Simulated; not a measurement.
## Ti₁₂C: geometry relaxation (part 1 of 3)

- system: Ti₁₂C (slab, 13 atoms in the cell)
- method: DFT PBEsol, scalar-relativistic, plane waves, PAW, PAW set soft_1, no spin polarisation

The structure derives from an entry of the Crystallography Open Database. The input holds or restrains some coordinates. Forces given for the steps count only the free coordinates. Figures and captions count atoms from 1; the log counts them from 0 in places.

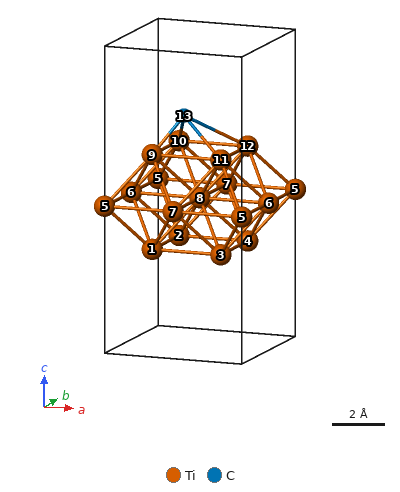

Fig. 1: The input geometry (ball-and-stick view of the cell of the calculation, with the vacuum cut short, seen slightly off an axis; atoms are numbered from 1 in the order of the input). An atom can appear more than once, as a periodic image. Near neighbours in the periodic cell (some may lie outside the picture): Ti has 8 Ti at 2.77 to 2.87 Å; Ti has 12 Ti at 2.77 to 2.87 Å; Ti has 1 C at 1.98 to 3.06 Å and 8 Ti at 2.77 to 2.87 Å; C has 4 Ti at 1.98 to 3.06 Å.

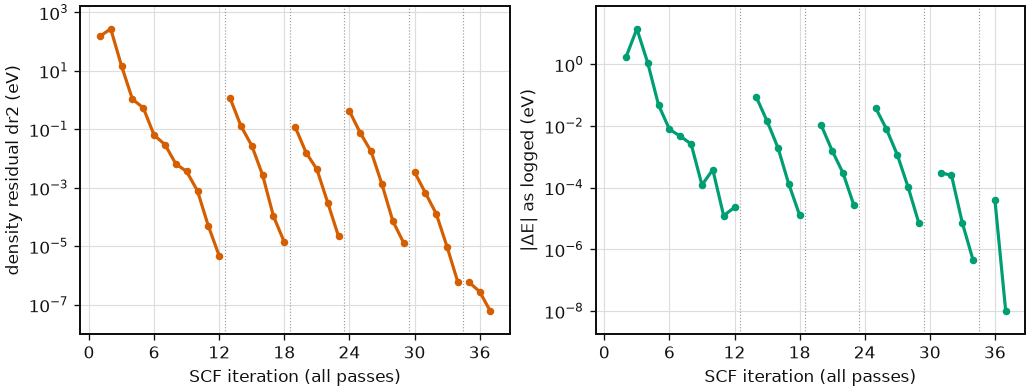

Fig. 2: Convergence of the self-consistent field: density residual dr2 and size of the energy change against the SCF iteration. The dotted lines part the SCF passes of the relaxation: geometry steps, rejected trials and re-solves on a re-selected basis. The 6 passes take 3 to 12 iterations each, 37 in all.

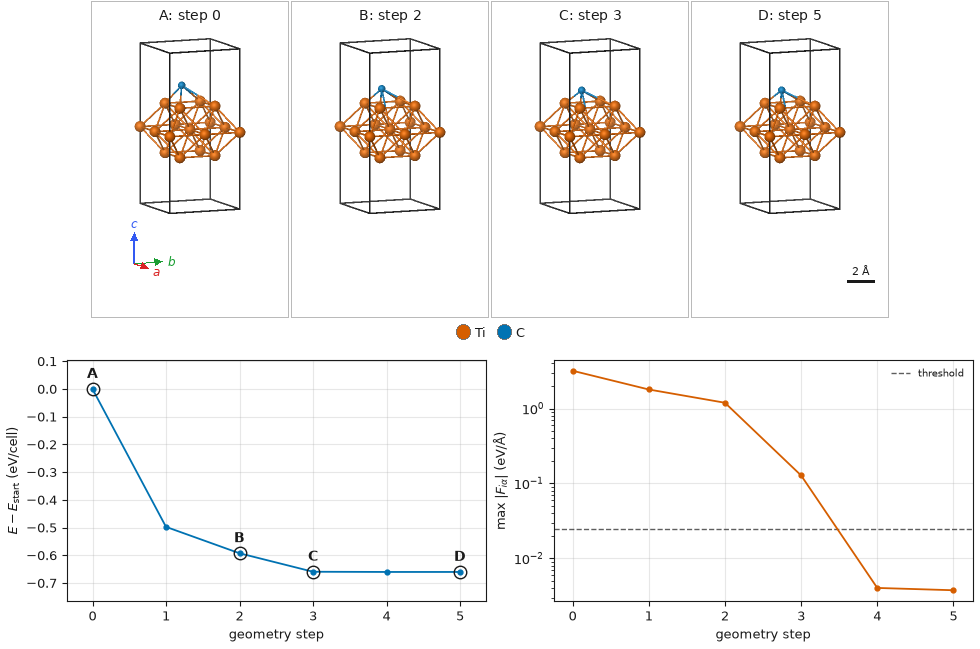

Fig. 3: Frames of the restrained relaxation (ball-and-stick view of the cell of the calculation, with the vacuum cut short, seen slightly off an axis) above the curves, on which the letters mark them (the first geometry is step 0 here and step 1 in the log).

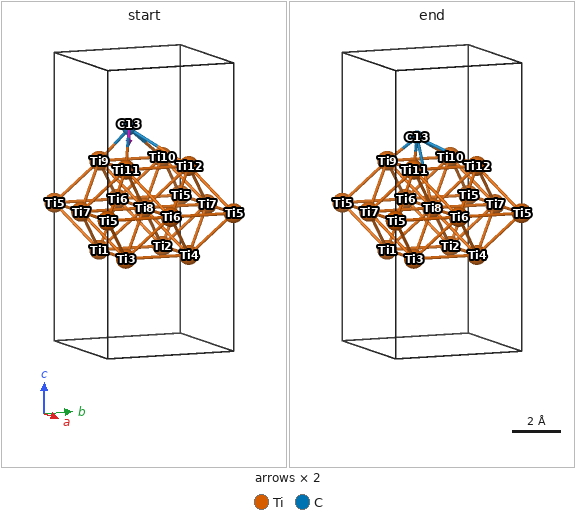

Fig. 4: Before (left) and after (right) the restrained relaxation, at one scale (ball-and-stick view of the cell of the calculation, with the vacuum cut short, seen slightly off an axis). The pink arrows give the displacements, magnified 2 times. The energy falls by 0.660 eV per cell of the calculation in 5 geometry steps. Largest force component: 3.2 eV/Å at the start, 0.0038 eV/Å at the end. The largest move is that of C13, 0.37 Å. Ti stays in place. The cell stays as it was. Among the contacts that change: Ti8–C13 3.395 → 3.034 Å, Ti9–C13 1.975 → 1.724 Å, Ti10–C13 2.577 → 2.390 Å, Ti12–C13 3.063 → 2.908 Å. Among the angles that change: Ti9–C13–Ti12 105.2° → 120.0°, Ti10–C13–Ti11 103.8° → 116.0°, Ti9–C13–Ti10 76.8° → 86.8°. (Atoms are counted from 1 in the order of the input.)

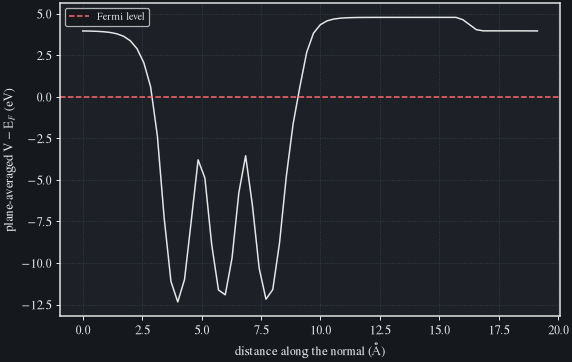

Fig. 5: Plane average of the electrostatic potential energy of an electron across the cell, from the Fermi level. The vacuum level lies 4.79 eV above the Fermi level on the upper side and 3.98 eV on the lower.

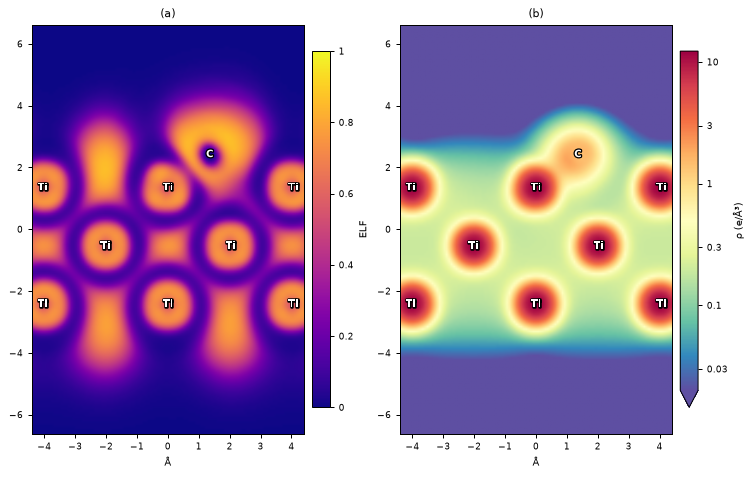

Fig. 6: (a) electron localisation function; (b) valence electron density on the (11̄0) plane of the calculation cell, a cut from vacuum to vacuum. Ti–C (1.72 Å): ρ at the midpoint is about 1.5 e/Å³; the ELF is about 0.45 at the midpoint. Ti–Ti (2.77 Å): ρ is about 0.23 e/Å³ halfway; the ELF is about 0.20 at the midpoint (no localised pair between them). The density dies away to nearly zero in the vacuum. The strong features right at Ti lie inside the PAW spheres (semicore, d or f shells) and say nothing about bonding. Core electrons are frozen (PAW), so the fields are smoothed inside the atomic spheres.

These pictures come from the run below.

**The input**
```yaml
crystal:
  lattice:
    - [5.7352564297, 0.0, 0.0]
    - [0.0, 5.7352564297, 0.0]
    - [0.0, 0.0, 19.2700584075]
  atoms:
    - { symbol: Ti, position: [0.25, 0.25, 0.2075759147] }
    - { symbol: Ti, position: [0.25, 0.75, 0.2075759147] }
    - { symbol: Ti, position: [0.75, 0.25, 0.2075759147] }
    - { symbol: Ti, position: [0.75, 0.75, 0.2075759147] }
    - { symbol: Ti, position: [0.0, 0.0, 0.3052972905] }
    - { symbol: Ti, position: [0.0, 0.5, 0.3052972905] }
    - { symbol: Ti, position: [0.5, 0.0, 0.3052972905] }
    - { symbol: Ti, position: [0.5, 0.5, 0.3052972905] }
    - { symbol: Ti, position: [0.25, 0.25, 0.4032192453] }
    - { symbol: Ti, position: [0.25, 0.75, 0.4032192453] }
    - { symbol: Ti, position: [0.75, 0.25, 0.4032192453] }
    - { symbol: Ti, position: [0.75, 0.75, 0.4032192453] }
    - { symbol: C, position: [0.4166666667, 0.4166666667, 0.4779465746] }
basis:
  ecutwfc: 420
kpoints:
  mp_grid: { grid: [5, 5, 1] }
hamiltonian:
  xc: pbesol
  pseudopotentials: { kind: paw, paw: { folder: soft_1 } }
scf:
  occupations: { method: gaussian, width: 0.1 }
output:
  forces: true
  eigenvalues: true
  write_density: true
  write_potential: true
  elf: true
  volumetric_format: npy
relax:
  adjacent_minimum: "off"
  f_tol: 0.025
  max_steps: 16
  constraints:
    - { sites: [0, 1, 2, 3, 4, 5, 6, 7, 8, 9, 10, 11] }
    - { sites: [12], fix: xy }
efield:
  axis: 3
  dipole_correction: true
  ramp_width: 0.04
```

Launched with:
```bash
dft run input.yaml --threads 2 --pin off --max-ram 6144MiB --backend cpu --events-out ev --progress --plain --runs-dir out
```

**The program's output**
```
Warning: [file] the record states the generating functional pbe (its physics header spells it `PBE`), which answers neither for hamiltonian.xc's functional nor for the pbesol family's — results may be inconsistent (PPs are generated against a specific XC)
Warning: [file] the record states the generating functional pbe (its physics header spells it `PBE`), which answers neither for hamiltonian.xc's functional nor for the pbesol family's — results may be inconsistent (PPs are generated against a specific XC)
Engine: dft, aarch64-unknown-linux-gnu
Pseudopotentials: kind: paw
Pseudopotential: Ti, paw, valence charge 12, recommended cutoff 420 eV (normal), [file]
Pseudopotential: C, paw, valence charge 4, recommended cutoff 420 eV (normal), [file]
Functional definition: PBEsol
  exchange = pbesol_x
  correlation = pbesol_c
Crystal: 13 atoms, lattice volume = 633.853 Å³
Basis set: ecut = 420 eV, 12421 PW (Γ), exchange–correlation on 80×80×270 points (8 copies of the dense FFT grid, shifted against one another)
Bands: 89, of which v1, the nominal top of the filled ones, is band 74 counted from 1 (73 counted from 0)
Symmetry: 2 space group operations
Space group: Cm (ITA 8), of the structure as read, at distance tolerance 8.6e-5 Å
k-points: 9 of 25 (time reversal used)
Non-local potential: Ti, projectors of the file, l = 0: 3, l = 1: 2, l = 2: 3, l = 3: 1
Non-local potential: C, projectors of the file, l = 0: 2, l = 1: 2, l = 2: 1
PAW form: soft (Blöchl's): semilocal exchange-correlation on the pseudo side does not see the compensation charge
PAW frozen core: Ti, regenerated for the run's functional, and the local potential with it (the file was generated under x = pbe(κ = 0.804, μ = 0.2195149727645171), c = pbe(β = 0.06672455060314922))
PAW frozen core: C, regenerated for the run's functional, and the local potential with it (the file was generated under x = pbe(κ = 0.804, μ = 0.2195149727645171), c = pbe(β = 0.06672455060314922))
PAW one-centre angular grid: Ti, 590 points (default); XC on 64 Gauss nodes
PAW one-centre angular grid: C, 110 points (default); XC on 64 Gauss nodes
Initial density: superposition of atomic densities (neutral atoms: chi_scale 0, normalization atom)
Initial wavefunctions: pseudopotential atomic-orbital guess
Functional: x = pbesol(κ = 0.804, μ = 0.12345679012345678), c = pbesol(β = 0.046)
SCF iter   1: F=—  HF=-29940.419775 eV  |F-HF|=—  |Δ(HF+E_count)|=         —  Δρ=6.53e-2  dr2=1.51e2  ethr=3.10e-3  p=-0.000 e·Å  D=-1.52e-7 V/Å  ΔV_dip=0.00 eV  dr2_dipole=4.70e0  V_vac-E_F(+/−)=8.60/8.60 eV  ⟨swp⟩=10.7  Hψ=4363  notcnv=0
efield: sawtooth ramp at fractional position 0.8228 (placed from the atoms, in the widest stretch of the axis that holds none; the zero of the levels goes with the place), width 0.0400; the density the first Hamiltonian is built on has a dipole p = -0.000 e·Å; the dipole correction subtracts the counter field D = -1.52e-7 V/Å, which shifts the + side's vacuum level by +0.00 eV against the − side's; the planar-averaged density in the ramp window peaks in size at 4.3e-7 e/Å³
preconditioner: auto → LDOS  [metal: Δε(μ)=0.011 eV  Ē_g=3.209 eV  σ=0.100 eV  W_gap=0.06  n_scr=92 (ndim 8)  ℏωp=10.6 eV  f_vac=0.558  D(μ)=15.73/eV (n_scr^D=92)  β→1.0]
SCF iter   2: F=—  HF=-29938.710191 eV  |F-HF|=—  |Δ(HF+E_count)|=    1.71e0  Δρ=6.87e-2  dr2=2.73e2  ethr=3.10e-3  p=-1.102 e·Å  D=-3.15e-1 V/Å  ΔV_dip=6.06 eV  dr2_dipole=8.66e1  V_vac-E_F(+/−)=5.42/-0.64 eV  ⟨swp⟩=13.2  Hψ=4831  notcnv=0  defer=53  recentre
SCF iter   3: F=—  HF=-29924.569269 eV  |F-HF|=—  |Δ(HF+E_count)|=    1.41e1  Δρ=1.72e-2  dr2=1.46e1  ethr=3.10e-3  p=-0.276 e·Å  D=-7.88e-2 V/Å  ΔV_dip=1.52 eV  dr2_dipole=2.16e0  V_vac-E_F(+/−)=6.66/5.16 eV  ⟨swp⟩=11.3  Hψ=3893  notcnv=0  defer=34
SCF iter   4: F=—  HF=-29923.452299 eV  |F-HF|=—  |Δ(HF+E_count)|=    1.12e0  Δρ=5.87e-3  dr2=1.07e0  ethr=3.10e-3  p=-0.094 e·Å  D=-2.67e-2 V/Å  ΔV_dip=0.52 eV  dr2_dipole=2.30e-1  V_vac-E_F(+/−)=5.61/5.08 eV  ⟨swp⟩=5.8  Hψ=1569  notcnv=0  defer=39
SCF iter   5: F=—  HF=-29923.404836 eV  |F-HF|=—  |Δ(HF+E_count)|=   4.75e-2  Δρ=3.01e-3  dr2=5.43e-1  ethr=7.23e-4  p=-0.183 e·Å  D=-5.22e-2 V/Å  ΔV_dip=1.01 eV  dr2_dipole=1.70e-1  V_vac-E_F(+/−)=5.39/4.39 eV  ⟨swp⟩=4.3  Hψ=1136  notcnv=0  defer=40
SCF iter   6: F=—  HF=-29923.396998 eV  |F-HF|=—  |Δ(HF+E_count)|=   7.84e-3  Δρ=1.77e-3  dr2=6.29e-2  ethr=3.67e-4  p=-0.208 e·Å  D=-5.94e-2 V/Å  ΔV_dip=1.15 eV  dr2_dipole=1.99e-2  V_vac-E_F(+/−)=5.24/4.10 eV  ⟨swp⟩=2.6  Hψ=1068  notcnv=0  defer=39
SCF iter   7: F=—  HF=-29923.401638 eV  |F-HF|=—  |Δ(HF+E_count)|=   4.64e-3  Δρ=7.25e-4  dr2=3.01e-2  ethr=4.25e-5  p=-0.202 e·Å  D=-5.76e-2 V/Å  ΔV_dip=1.11 eV  dr2_dipole=1.19e-2  V_vac-E_F(+/−)=5.26/4.15 eV  ⟨swp⟩=2.2  Hψ=1090  notcnv=0  defer=38
SCF iter   8: F=—  HF=-29923.404249 eV  |F-HF|=—  |Δ(HF+E_count)|=   2.61e-3  Δρ=4.79e-4  dr2=6.57e-3  ethr=2.03e-5  p=-0.204 e·Å  D=-5.84e-2 V/Å  ΔV_dip=1.12 eV  dr2_dipole=2.02e-4  V_vac-E_F(+/−)=5.26/4.13 eV  ⟨swp⟩=2.3  Hψ=955  notcnv=0  defer=38
SCF iter   9: F=—  HF=-29923.404371 eV  |F-HF|=—  |Δ(HF+E_count)|=   1.22e-4  Δρ=2.40e-4  dr2=3.61e-3  ethr=4.44e-6  p=-0.215 e·Å  D=-6.13e-2 V/Å  ΔV_dip=1.18 eV  dr2_dipole=6.00e-4  V_vac-E_F(+/−)=5.25/4.07 eV  ⟨swp⟩=2.2  Hψ=1033  notcnv=0  defer=35
SCF iter  10: F=—  HF=-29923.404753 eV  |F-HF|=—  |Δ(HF+E_count)|=   3.82e-4  Δρ=1.58e-4  dr2=7.78e-4  ethr=2.44e-6  p=-0.227 e·Å  D=-6.49e-2 V/Å  ΔV_dip=1.25 eV  dr2_dipole=1.77e-4  V_vac-E_F(+/−)=5.24/3.99 eV  ⟨swp⟩=2.2  Hψ=925  notcnv=0  defer=35
SCF iter  11: F=—  HF=-29923.404765 eV  |F-HF|=—  |Δ(HF+E_count)|=   1.23e-5  Δρ=4.54e-5  dr2=4.91e-5  ethr=5.26e-7  p=-0.230 e·Å  D=-6.57e-2 V/Å  ΔV_dip=1.27 eV  dr2_dipole=2.30e-5  V_vac-E_F(+/−)=5.24/3.98 eV  ⟨swp⟩=2.2  Hψ=951  notcnv=0  defer=35
SCF iter  12: F=-29923.404789 eV  HF=-29923.404788 eV  |F-HF|=5.94e-7  |Δ(HF+E_count)|=   2.30e-5  Δρ=1.73e-5  dr2=4.69e-6  ethr=1.06e-8  p=-0.231 e·Å  D=-6.59e-2 V/Å  ΔV_dip=1.27 eV  dr2_dipole=1.53e-6  V_vac-E_F(+/−)=5.24/3.97 eV  ⟨swp⟩=37.1  Hψ=10834  notcnv=0
SCF 1 converged in 12 iterations: F = -29923.404789 eV  dr2 = 4.69e-6
  greatest PAW one-centre occupation: 0.999 electrons in one spin orbital (limit 2), on the Ti atom at site 7 (counted from 0), in its partial waves of l = 0
relax step   1: F+E_penalty+E_count = -29923.40478887 eV  Δ(F+E_penalty+E_count) = +0.000e0 eV  max|allowed force component| = 3.191e0 eV/Å  Δτ_max = 0.0000 Å  (12 SCF iters, dr2 threshold 1.56e-5 eV, accepted)
Initial density: handed on by an earlier stage of this run
Initial wavefunctions: those handed on with the density
iter 1 solved again at ethr=7.23e-4 eV; its pass at ethr=3.10e-3 eV (dr2=1.07e0 eV) is discarded
```

Run time: the PBEsol relaxation behind this (13 atoms in its input) took 3.7 min on 2 threads of Arm Neoverse V1, with a peak memory of 1.2 GiB. The host was shared, and the program was a development build.
